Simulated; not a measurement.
# B2H (quartet): correlated methods under varied settings at distance B1–B2 = 4.018 Å

What do other methods and options give for B2H (quartet) at this geometry, and how long do they take?

Program: an electronic-structure code, Gaussian basis. Level of theory: the settings change from run to run. These are calculated values, not measurements.

22 further runs of the same task are left out: 15 that didn't finish, 7 set aside as unsound or not needed.

## (1) The geometry

The geometry derives from a PBE0/def2-TZVP stationary point (not a proven minimum). One bond is set to the value named and the two fragments are kept rigid.

3 atoms, charge 0, spin multiplicity 4.

Atoms are counted from 1 here; the program's logs count them from 0.

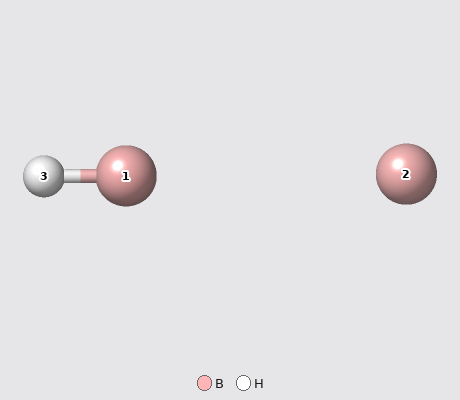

The structure; boron pink, hydrogen white; atoms are numbered from 1 in the order of the file.

## (2) CCSD(T) on UHF/6-31G

File in.yaml:

```yaml
crystal:
  periodic: [false, false, false]
  atoms:
    - {symbol: B, position_ang: [0.000000, 0.000000, 0.946584]}
    - {symbol: B, position_ang: [0.000000, 0.000000, -3.071416]}
    - {symbol: H, position_ang: [0.000000, 0.000000, 2.124831]}
basis:
  gaussian: {orbitals: 6-31G, fitting: {mean_field: def2-universal-jkfit}}
magnetization: {spin_polarized: true, initial_magnetization: 3}
correlation: {method: ccsd_t, electrons: valence}
output: {forces: true}
```

On the command line:

```console
$ dft run in.yaml --threads 1 --pin off --events-out ev --progress --plain --max-ram 2393MiB
```

The log of the run, cut to the lines that bear on the results:

```text
Functional definition: HF
  name "HF"
  cite "Fock, Z. Phys. 61, 126 (1930) doi:10.1007/BF01340294"
  parent pbe
[...]
168 factors; integrals over basis functions are off by at most 4.8e-2 eV
[...]
mean field -1350.26148309 eV, -49.6211942635 hartree, gradient 1.0e-6 eV, S^2 3.751375; 29 other end points of the search recorded, 0 dependent functions left out
determinant -1350.26148309 eV, -49.6211942635 hartree, with singles and doubles -1352.28802270 eV, -49.6956682206 hartree
determinant -1350.25155826 eV, -49.6208295328 hartree, with singles and doubles -1352.27626231 eV, -49.6952360342 hartree
determinant -1350.22708745 eV, -49.6199302470 hartree, with singles and doubles -1352.25176796 eV, -49.6943358832 hartree
determinant -1348.43058638 eV, -49.5539100503 hartree, with singles and doubles -1350.21629723 eV, -49.6195337139 hartree
determinant -1348.29272445 eV, -49.5488437179 hartree, with singles and doubles -1350.09853026 eV, -49.6152058575 hartree
determinant -1347.10043578 eV, -49.5050279176 hartree, with singles and doubles -1351.11106837 eV, -49.6524159466 hartree
determinant -1346.98663325 eV, -49.5008457517 hartree, with singles and doubles -1349.04722519 eV, -49.5765711086 hartree
determinant -1346.90377110 eV, -49.4978006239 hartree, with singles and doubles -1348.83826769 eV, -49.5688920623 hartree
[...]
determinant -1346.85535382 eV, -49.4960213217 hartree, with singles and doubles -1348.85905550 eV, -49.5696560001 hartree
determinant -1346.84564592 eV, -49.4956645626 hartree, with singles and doubles -1348.77462927 eV, -49.5665533933 hartree
determinant -1346.83798429 eV, -49.4953830032 hartree, with singles and doubles -1348.76630353 eV, -49.5662474281 hartree
determinant -1350.26148309 eV, -49.6211942635 hartree, with singles and doubles -1352.28850761 eV, -49.6956860405 hartree
determinant -1350.25155826 eV, -49.6208295328 hartree, with singles and doubles -1352.27784318 eV, -49.6952941301 hartree
determinant -1350.22708745 eV, -49.6199302470 hartree, with singles and doubles -1352.25289087 eV, -49.6943771494 hartree
2 core orbitals not correlated: weight in the atoms' cores, before any rotation towards them, 1.000 or more for the frozen orbitals, at most 0.000 for the correlated occupied ones
reference -1350.26148309 eV, -49.6211942635 hartree; 5, 2 occupied and 13, 16 virtual orbitals, 168 factors
second order -1.22983924 eV of doubles, -0.00000000 eV of singles
cycle   1  -2.02702126 eV  change    3.3e-6 eV  update   2.7e-6
[...]
cycle   3  -2.02701702 eV  change   -7.7e-9 eV  update   8.6e-9
perturbative correction -0.01815280 eV, -0.0006671032 hartree
[...]
Total energy: -1352.30665292 eV, -49.6963528684 hartree
Atom 0 at     0.000000     0.000000     0.946584 Å, force     0.000000     0.000000    -0.723103 eV/Å
Atom 1 at     0.000000     0.000000    -3.071416 Å, force    -0.000000    -0.000000     0.029962 eV/Å
Atom 2 at     0.000000     0.000000     2.124831 Å, force    -0.000000    -0.000000     0.693142 eV/Å
Dipole moment:     0.000000     0.000000     0.036465 e Å
```

It took 1.5 s on 1 thread of Arm Neoverse V1, shared host.

From the report: ⟨S²⟩ of the determinant 3.751 (pure quartet: 3.75); correlation -2.0452 eV; T1 0.009; largest double amplitude 0.15.

## (3) CASCI(3,4)/cc-pVDZ

File in.yaml:

```yaml
crystal:
  periodic: [false, false, false]
  atoms:
    - {symbol: B, position_ang: [0.000000, 0.000000, 0.946584]}
    - {symbol: B, position_ang: [0.000000, 0.000000, -3.071416]}
    - {symbol: H, position_ang: [0.000000, 0.000000, 2.124831]}
basis:
  gaussian: {orbitals: cc-pVDZ}
magnetization: {spin_polarized: false, initial_magnetization: 3}
correlation: {active_space: {window: {electrons: 3, orbitals: 4}, fixed_orbitals: true}}
scf: {lower_state_search: off}
output: {forces: true}
```

The command is unchanged.

The log of the run, cut to the lines that bear on the results:

```text
Functional definition: HF
  name "HF"
  cite "Fock, Z. Phys. 61, 126 (1930) doi:10.1007/BF01340294"
  parent pbe
[...]
310 factors; integrals over basis functions are off by at most 7.0e-4 eV
[...]
mean field -1350.70413928 eV, -49.6374615782 hartree, gradient 8.0e-7 eV, S^2 3.750000; 0 other end points of the search recorded, 0 dependent functions left out
reference -1350.70413928 eV, -49.6374615782 hartree; 7, 4 occupied and 26, 29 virtual orbitals, 310 factors
state -1350.70413928 eV, -49.6374615782 hartree
[...]
Total energy: -1350.70413928 eV, -49.6374615782 hartree
Atom 0 at     0.000000     0.000000     0.946584 Å, force     0.000000    -0.000000    -0.318260 eV/Å
Atom 1 at     0.000000     0.000000    -3.071416 Å, force    -0.000000    -0.000000     0.007960 eV/Å
Atom 2 at     0.000000     0.000000     2.124831 Å, force    -0.000000     0.000000     0.310301 eV/Å
Dipole moment:     0.000000    -0.000000     0.035426 e Å
Checks for a lower state left out: starts, cluster_reference, orbital_swaps, neighbouring_geometries, increment
```

It took 0.18 s on 1 thread of Arm Neoverse V1, shared host.

From the report: 2 determinants; active occupations 1.00, 1.00, 1.00, 0.00. With so small a space the active step adds no correlation: the energy is the mean field's.

## (4) BCCD/STO-3G

File in.yaml:

```yaml
crystal:
  periodic: [false, false, false]
  atoms:
    - {symbol: B, position_ang: [0.000000, 0.000000, 0.946584]}
    - {symbol: B, position_ang: [0.000000, 0.000000, -3.071416]}
    - {symbol: H, position_ang: [0.000000, 0.000000, 2.124831]}
basis:
  gaussian: {orbitals: STO-3G}
magnetization: {spin_polarized: true, initial_magnetization: 3}
hamiltonian: {xc: {name: PBE0}}
correlation: {method: bccd, electrons: valence}
```

Same command.

The log of the run, cut to the lines that bear on the results:

```text
Functional definition: PBE0
  name "PBE0"
  cite "Adamo & Barone, J. Chem. Phys. 110, 6158 (1999) doi:10.1063/1.478522"
  cite "Perdew, Burke & Ernzerhof, Phys. Rev. Lett. 77, 3865 (1996) doi:10.1103/PhysRevLett.77.3865"
  parent pbe
[...]
131 factors; integrals over basis functions are off by at most 2.8e-5 eV
[...]
mean field -1335.60022119 eV, -49.0824028264 hartree, gradient 1.5e-8 eV, S^2 3.750152; 5 other end points of the search recorded, 0 dependent functions left out
2 core orbitals not correlated: weight in the atoms' cores, before any rotation towards them, 1.000 or more for the frozen orbitals, at most 0.000 for the correlated occupied ones
reference -1330.60307132 eV, -48.8987609557 hartree; 5, 2 occupied and 4, 7 virtual orbitals, 131 factors
second order -0.86259507 eV of doubles, -0.01790473 eV of singles
cycle   1  -1.29589211 eV  change   -4.2e-1 eV  update   7.2e-2
[...]
cycle  17  -1.69187150 eV  change    1.8e-6 eV  update   8.7e-6
Total energy: -1332.29494282 eV, -48.9609360867 hartree
```

It took 2.4 s on 1 thread of Arm Neoverse V1, shared host.

From the report: ⟨S²⟩ of the determinant 3.750 (pure quartet: 3.75); correlation -1.6919 eV; largest double amplitude 0.18.

## (5) BCCD on UHF/def2-SVP

in.yaml: that of step 4 with these lines changed.

```diff
@@ -7,5 +7,7 @@
 basis:
-  gaussian: {orbitals: STO-3G}
+  gaussian: {orbitals: def2-SVP}
 magnetization: {spin_polarized: true, initial_magnetization: 3}
-hamiltonian: {xc: {name: PBE0}}
+hamiltonian: {pseudopotentials: {relativity: scalar}}
 correlation: {method: bccd, electrons: valence}
+scf: {lower_state_search: off}
+output: {forces: true}
```

Same command.

The log of the run, cut to the lines that bear on the results:

```text
Functional definition: HF
  name "HF"
  cite "Fock, Z. Phys. 61, 126 (1930) doi:10.1007/BF01340294"
  parent pbe
[...]
341 factors; integrals over basis functions are off by at most 1.1e-3 eV
[...]
mean field -1349.75654485 eV, -49.6026381254 hartree, gradient 3.2e-6 eV, S^2 3.757632; 0 other end points of the search recorded, 0 dependent functions left out
2 core orbitals not correlated: weight in the atoms' cores, before any rotation towards them, 1.000 or more for the frozen orbitals, at most 0.000 for the correlated occupied ones
reference -1349.75654485 eV, -49.6026381254 hartree; 5, 2 occupied and 26, 29 virtual orbitals, 341 factors
second order -2.06343176 eV of doubles, -0.00000000 eV of singles
cycle   1  -2.64456096 eV  change   -5.8e-1 eV  update   7.1e-2
[...]
cycle   3  -2.99751539 eV  change   -2.7e-8 eV  update   1.1e-8
[...]
Total energy: -1352.75406024 eV, -49.7127947842 hartree
Relativity: scalar
Atom 0 at     0.000000     0.000000     0.946584 Å, force     0.000000     0.000000    -0.712080 eV/Å
Atom 1 at     0.000000     0.000000    -3.071416 Å, force     0.000000    -0.000000     0.025636 eV/Å
Atom 2 at     0.000000     0.000000     2.124831 Å, force    -0.000000    -0.000000     0.686444 eV/Å
Dipole moment:     0.000000    -0.000000     0.054623 e Å
Checks for a lower state left out: starts, cluster_reference, orbital_swaps, neighbouring_geometries, increment
```

Wall time 2.5 s (1 thread of Arm Neoverse V1, shared host).

From the report: ⟨S²⟩ of the determinant 3.758 (pure quartet: 3.75); correlation -2.9975 eV; largest double amplitude 0.13.

## (6) CCSD on UHF/6-31G

File in.yaml:

```yaml
crystal:
  periodic: [false, false, false]
  atoms:
    - {symbol: B, position_ang: [0.000000, 0.000000, 0.946584]}
    - {symbol: B, position_ang: [0.000000, 0.000000, -3.071416]}
    - {symbol: H, position_ang: [0.000000, 0.000000, 2.124831]}
basis:
  gaussian: {orbitals: 6-31G}
magnetization: {spin_polarized: true, initial_magnetization: 3}
correlation: {method: ccsd, electrons: outside_noble_gas}
output: {forces: true}
```

Launched as before.

The log of the run, cut to the lines that bear on the results:

```text
Functional definition: HF
  name "HF"
  cite "Fock, Z. Phys. 61, 126 (1930) doi:10.1007/BF01340294"
  parent pbe
[...]
284 factors; integrals over basis functions are off by at most 2.6e-4 eV
[...]
mean field -1350.26165582 eV, -49.6212006113 hartree, gradient 2.2e-6 eV, S^2 3.751371; 30 other end points of the search recorded, 0 dependent functions left out
determinant -1350.26165582 eV, -49.6212006113 hartree, with singles and doubles -1352.28827141 eV, -49.6956773603 hartree
determinant -1350.25173246 eV, -49.6208359345 hartree, with singles and doubles -1352.27652761 eV, -49.6952457836 hartree
determinant -1350.22749286 eV, -49.6199451456 hartree, with singles and doubles -1352.25225626 eV, -49.6943538279 hartree
determinant -1348.43078215 eV, -49.5539172448 hartree, with singles and doubles -1350.21667406 eV, -49.6195475619 hartree
[...]
determinant -1350.22749286 eV, -49.6199451456 hartree, with singles and doubles -1352.25337994 eV, -49.6943951226 hartree
2 core orbitals not correlated: weight in the atoms' cores, before any rotation towards them, 1.000 or more for the frozen orbitals, at most 0.000 for the correlated occupied ones
reference -1350.26165582 eV, -49.6212006113 hartree; 5, 2 occupied and 13, 16 virtual orbitals, 284 factors
second order -1.23043973 eV of doubles, -0.00000000 eV of singles
cycle   1  -2.02710601 eV  change    3.3e-6 eV  update   2.7e-6
[...]
cycle   4  -2.02710165 eV  change    1.6e-9 eV  update   7.7e-9
[...]
Total energy: -1352.28875747 eV, -49.6956952228 hartree
Atom 0 at     0.000000     0.000000     0.946584 Å, force    -0.000000     0.000000    -0.708733 eV/Å
Atom 1 at     0.000000     0.000000    -3.071416 Å, force    -0.000000    -0.000000     0.029164 eV/Å
Atom 2 at     0.000000     0.000000     2.124831 Å, force     0.000000    -0.000000     0.679568 eV/Å
Dipole moment:    -0.000000    -0.000000     0.036429 e Å
```

Wall time 1.7 s (1 thread of Arm Neoverse V1, shared host).

From the report: ⟨S²⟩ of the determinant 3.751 (pure quartet: 3.75); correlation -2.0271 eV; T1 0.009; largest double amplitude 0.15.

## (7) BCCD(T) on ROHF/def2-SVPD

File in.yaml:

```yaml
crystal:
  periodic: [false, false, false]
  atoms:
    - {symbol: B, position_ang: [0.000000, 0.000000, 0.946584]}
    - {symbol: B, position_ang: [0.000000, 0.000000, -3.071416]}
    - {symbol: H, position_ang: [0.000000, 0.000000, 2.124831]}
basis:
  gaussian: {orbitals: def2-SVPD}
magnetization: {spin_polarized: false, initial_magnetization: 3}
correlation: {method: bccd_t, electrons: outside_noble_gas, diis_vectors: 4}
```

The command is unchanged.

The log of the run, cut to the lines that bear on the results:

```text
Functional definition: HF
  name "HF"
  cite "Fock, Z. Phys. 61, 126 (1930) doi:10.1007/BF01340294"
  parent pbe
[...]
479 factors; integrals over basis functions are off by at most 8.8e-4 eV
[...]
mean field -1349.31988584 eV, -49.5865912027 hartree, gradient 1.4e-6 eV, S^2 3.750000; 18 other end points of the search recorded, 0 dependent functions left out
[...]
determinant -1349.31988584 eV, -49.5865912027 hartree, with singles and doubles -1352.59398393 eV, -49.7069120883 hartree
determinant -1349.30526621 eV, -49.5860539411 hartree, with singles and doubles -1352.57918422 eV, -49.7063682091 hartree
determinant -1349.27079775 eV, -49.5847872489 hartree, with singles and doubles -1352.54732333 eV, -49.7051973428 hartree
determinant -1347.79750834 eV, -49.5306448617 hartree, with singles and doubles -1350.59309635 eV, -49.6333808258 hartree
determinant -1347.64985816 eV, -49.5252188176 hartree, with singles and doubles -1350.46962023 eV, -49.6288431621 hartree
determinant -1349.31988584 eV, -49.5865912027 hartree, with singles and doubles -1352.58710685 eV, -49.7066593604 hartree
determinant -1349.30526621 eV, -49.5860539411 hartree, with singles and doubles -1352.57331653 eV, -49.7061525752 hartree
determinant -1349.27079775 eV, -49.5847872489 hartree, with singles and doubles -1352.54165851 eV, -49.7049891644 hartree
[...]
2 core orbitals not correlated: weight in the atoms' cores, before any rotation towards them, 1.000 or more for the frozen orbitals, at most 0.000 for the correlated occupied ones
reference -1349.31988584 eV, -49.5865912027 hartree; 5, 2 occupied and 41, 44 virtual orbitals, 479 factors
second order -2.19493289 eV of doubles, -0.08524523 eV of singles
cycle   1  -3.27031409 eV  change   -3.1e-3 eV  update   2.5e-3
[...]
cycle  10  -3.26824534 eV  change    3.5e-6 eV  update   5.6e-6
perturbative correction -0.05548935 eV, -0.0020391962 hartree
Total energy: -1352.64362053 eV, -49.7087361998 hartree
```

Run time: 6.5 s. Hardware: 1 thread of Arm Neoverse V1, shared host.

From the report: correlation -3.3237 eV; largest double amplitude 0.13.

## (8) CCSD(T) on UHF/def2-mTZVP

File in.yaml:

```yaml
crystal:
  periodic: [false, false, false]
  atoms:
    - {symbol: B, position_ang: [0.000000, 0.000000, 0.946584]}
    - {symbol: B, position_ang: [0.000000, 0.000000, -3.071416]}
    - {symbol: H, position_ang: [0.000000, 0.000000, 2.124831]}
basis:
  gaussian: {orbitals: def2-mTZVP}
magnetization: {spin_polarized: true, initial_magnetization: 3}
correlation: {method: ccsd_t, electrons: outside_noble_gas, diis_vectors: 4}
scf: {lower_state_search: off}
```

Same command.

The log of the run, cut to the lines that bear on the results:

```text
Functional definition: HF
  name "HF"
  cite "Fock, Z. Phys. 61, 126 (1930) doi:10.1007/BF01340294"
  parent pbe
[...]
383 factors; integrals over basis functions are off by at most 1.1e-3 eV
[...]
mean field -1350.90830014 eV, -49.6449643517 hartree, gradient 3.0e-6 eV, S^2 3.755205; 0 other end points of the search recorded, 0 dependent functions left out
2 core orbitals not correlated: weight in the atoms' cores, before any rotation towards them, 1.000 or more for the frozen orbitals, at most 0.000 for the correlated occupied ones
reference -1350.90830014 eV, -49.6449643517 hartree; 5, 2 occupied and 34, 37 virtual orbitals, 383 factors
second order -1.93451012 eV of doubles, -0.00000000 eV of singles
cycle   1  -2.44575405 eV  change   -5.1e-1 eV  update   6.9e-2
[...]
cycle  17  -2.79116566 eV  change   -3.1e-6 eV  update   7.7e-6
perturbative correction -0.04422487 eV, -0.0016252340 hartree
Total energy: -1353.74369067 eV, -49.7491630317 hartree
Checks for a lower state left out: stability, starts, cluster_reference, orbital_swaps, neighbouring_geometries, increment
```

It took 0.63 s on 1 thread of Arm Neoverse V1, shared host.

From the report: ⟨S²⟩ of the determinant 3.755 (pure quartet: 3.75); correlation -2.8354 eV; T1 0.015; largest double amplitude 0.11.

## (9) MP2 on ROHF/cc-pVDZ

File in.yaml:

```yaml
crystal:
  periodic: [false, false, false]
  atoms:
    - {symbol: B, position_ang: [0.000000, 0.000000, 0.946584]}
    - {symbol: B, position_ang: [0.000000, 0.000000, -3.071416]}
    - {symbol: H, position_ang: [0.000000, 0.000000, 2.124831]}
basis:
  gaussian: {orbitals: cc-pVDZ}
magnetization: {spin_polarized: false, initial_magnetization: 3}
hamiltonian: {pseudopotentials: {relativity: none}}
correlation: {method: mp2, electrons: outside_noble_gas}
scf: {lower_state_search: full}
```

The command is unchanged.

The log of the run, cut to the lines that bear on the results:

```text
Functional definition: HF
  name "HF"
  cite "Fock, Z. Phys. 61, 126 (1930) doi:10.1007/BF01340294"
  parent pbe
[...]
310 factors; integrals over basis functions are off by at most 7.0e-4 eV
[...]
mean field -1350.70413928 eV, -49.6374615782 hartree, gradient 8.0e-7 eV, S^2 3.750000; 21 other end points of the search recorded, 0 dependent functions left out
[...]
2 core orbitals not correlated: weight in the atoms' cores, before any rotation towards them, 1.000 or more for the frozen orbitals, at most 0.000 for the correlated occupied ones
reference -1350.70413928 eV, -49.6374615782 hartree; 5, 2 occupied and 26, 29 virtual orbitals, 310 factors
second order -2.12320950 eV of doubles, -0.08194509 eV of singles
Total energy: -1352.90929387 eV, -49.7184995148 hartree
```

Wall time 0.87 s (1 thread of Arm Neoverse V1, shared host).

## (10) CISD/x2c-TZVPPall

File in.yaml:

```yaml
crystal:
  periodic: [false, false, false]
  atoms:
    - {symbol: B, position_ang: [0.000000, 0.000000, 0.946584]}
    - {symbol: B, position_ang: [0.000000, 0.000000, -3.071416]}
    - {symbol: H, position_ang: [0.000000, 0.000000, 2.124831]}
basis:
  gaussian: {orbitals: x2c-TZVPPall}
magnetization: {spin_polarized: false, initial_magnetization: 3}
correlation: {active_space: {ras: {orbitals: [2, 3, 69], electrons: 7, max_holes: 2, max_particles: 2}, fixed_orbitals: true}}
```

Launched as before.

The log of the run, cut to the lines that bear on the results:

```text
Functional definition: HF
  name "HF"
  cite "Fock, Z. Phys. 61, 126 (1930) doi:10.1007/BF01340294"
  parent pbe
[...]
455 factors; integrals over basis functions are off by at most 1.3e-3 eV
[...]
mean field -1351.26379589 eV, -49.6580285795 hartree, gradient 2.2e-6 eV, S^2 3.750000; 18 other end points of the search recorded, 0 dependent functions left out
reference -1351.26379589 eV, -49.6580285795 hartree; 7, 4 occupied and 69, 72 virtual orbitals, 455 factors
state -1354.72584964 eV, -49.7852567081 hartree
Total energy: -1354.72584964 eV, -49.7852567081 hartree
Relativity: scalar
```

Run time: 14 s. Hardware: 1 thread of Arm Neoverse V1, shared host.

From the report: 69,519 determinants.

## (11) All runs side by side

Where basis and cores are those of an earlier FCI/6-31G run (-1352.3237 eV), and the state is the same kind, the miss against it is given.

| level | correlated | functions | energy (eV) | from FCI (meV) | time |
| --- | --- | --- | --- | --- | --- |
| CCSD(T) on UHF/6-31G | valence | 20 | -1352.3067 | 17.0 | 1.5 s |
| CASCI(3,4)/cc-pVDZ |  | 33 | -1350.7041 |  | 0.18 s |
| BCCD/STO-3G (on PBE0 orbitals) | valence | 11 | -1332.2949 |  | 2.4 s |
| BCCD on UHF/def2-SVP (relativity set) | valence | 33 | -1352.7541 |  | 2.5 s |
| CCSD on UHF/6-31G | outside noble gas | 20 | -1352.2888 | 34.9 | 1.7 s |
| BCCD(T) on ROHF/def2-SVPD | outside noble gas | 48 | -1352.6436 |  | 6.5 s |
| CCSD(T) on UHF/def2-mTZVP | outside noble gas | 41 | -1353.7437 |  | 0.63 s |
| MP2 on ROHF/cc-pVDZ | outside noble gas | 33 | -1352.9093 |  | 0.87 s |
| CISD/x2c-TZVPPall | outside noble gas | 76 | -1354.7258 |  | 14 s |

## (12) Outcome

| quantity | value |
| --- | --- |
| runs | 9 |
| quickest | CASCI(3,4)/cc-pVDZ, 0.18 s |
| slowest | CISD/x2c-TZVPPall, 14 s |

What this shows: Total energies in different bases, with other cores or another treatment of relativity can't be set against each other. CISD/x2c-TZVPPall took 75 times as long as CASCI(3,4)/cc-pVDZ; the jobs differ in more than the method. Among the correlated runs with a miss given, it spans +17 to +35 meV.
